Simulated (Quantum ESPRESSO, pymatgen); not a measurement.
# The cell of SiO₂ by six functionals, against the measured one

SiO₂ (space group P3₂21, No. 154), a = 4.916 Å and c = 5.408 Å, as measured (doi:10.1107/S0021889812003081). The cell and the atoms were relaxed at zero pressure with six functionals in Quantum ESPRESSO.

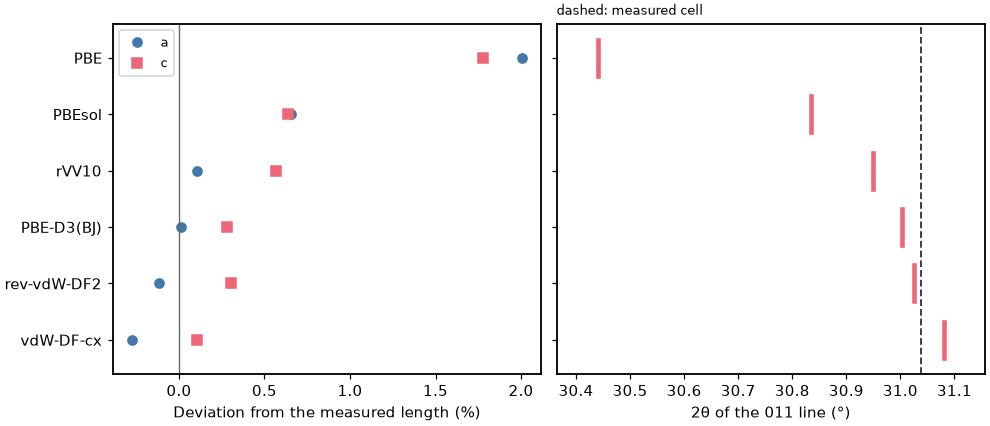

rev-vdW-DF2 comes closest to the measured volume (+0.1 %); vdW-DF-cx gives the smallest cell (−0.4 %) and PBE the largest (+5.9 %). The dispersion correction in PBE-D3(BJ) makes the cell's volume 5.3 % smaller than with PBE alone. In a powder pattern that matters: with Co Kα radiation (1.7903 Å) the (011) line stands at 31.04° for the measured cell and between 30.44° and 31.08° for the computed ones. The computed cells leave out thermal expansion and zero-point motion, which usually make a real cell slightly larger; it was measured at 298 K.

| functional | a (Å) | c (Å) | volume (%) |
| --- | --- | --- | --- |
| measured | 4.916 | 5.408 |  |
| vdW-DF-cx | 4.903 | 5.414 | −0.4 |
| rev-vdW-DF2 | 4.911 | 5.425 | +0.1 |
| PBE-D3(BJ) | 4.917 | 5.424 | +0.3 |
| rVV10 | 4.922 | 5.439 | +0.8 |
| PBEsol | 4.949 | 5.443 | +2.0 |
| PBE | 5.015 | 5.505 | +5.9 |

Run times and hardware (SiO2), on shared hosts:

| program | run | level | atoms | k-mesh | cutoff | hardware | wall time |
| --- | --- | --- | --- | --- | --- | --- | --- |
| pymatgen | X-ray powder pattern | – | – | – | – | 8 threads of Arm Neoverse N1 | 3.3 s |
| Quantum ESPRESSO's pw.x | cell relaxation | PBE | 9 | 6×6×5 | 544.2 eV | 8 MPI ranks of Arm Neoverse N1 | 7.9 min |
| Quantum ESPRESSO's pw.x | cell relaxation | PBEsol | 9 | 6×6×5 | 544.2 eV | 8 MPI ranks of Arm Neoverse N1 | 2.9 min |
| Quantum ESPRESSO's pw.x | cell relaxation | PBE-D3(BJ) | 9 | 6×6×5 | 544.2 eV | 8 MPI ranks of Arm Neoverse N1 | 6.3 min |
| Quantum ESPRESSO's pw.x | cell relaxation | vdW-DF-cx | 9 | 6×6×5 | 544.2 eV | 8 MPI ranks of Arm Neoverse N1 | 8.8 min |
| Quantum ESPRESSO's pw.x | cell relaxation | rVV10 | 9 | 6×6×5 | 544.2 eV | 8 MPI ranks of Arm Neoverse N1 | 6.9 min |
| Quantum ESPRESSO's pw.x | cell relaxation | rev-vdW-DF2 | 9 | 6×6×5 | 544.2 eV | 8 MPI ranks of Arm Neoverse N1 | 6.8 min |

[This study's Quantum ESPRESSO runs used version 7.5.]
